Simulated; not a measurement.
# Which axis? Three views of Li₅In₄

Li₅In₄ in the trigonal space group P3̄m1; a = 4.722 Å and c = 8.765 Å. Cell and atoms were relaxed with PBEsol.

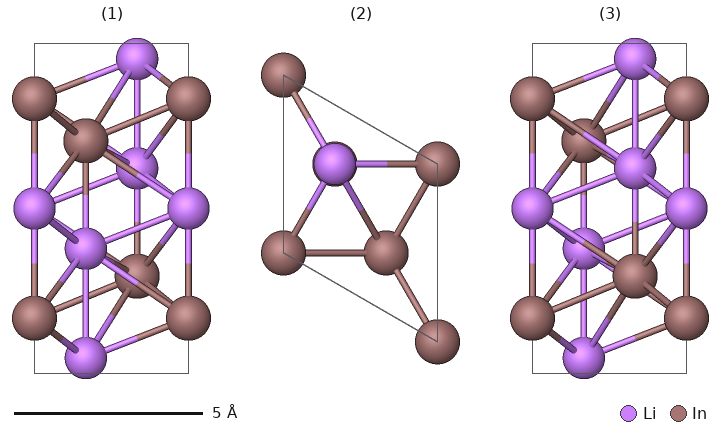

## Read from the plot

1. Which panel looks down c?

## Answers

1. Panel (2). Down c the outline of a hexagonal cell is a rhombus with angles of 60° and 120°, 4.72 Å on a side. The other two show rectangles of 4.09 by 8.77 Å, since a and b make an angle of 120° and so one of them is seen foreshortened.

Atoms that lie behind one another merge in such a view: the 18 balls drawn show at 12 places down a, 12 places down b and 6 places down c.

The run says nothing on whether this crystal structure is the stable one.

Cost of the run (cell relaxation, PBEsol, Li5In4, 9 atoms, k-mesh 9×9×5, cutoff 420 eV): 30 s of wall time on 4 threads of Arm Neoverse V2, shared host.
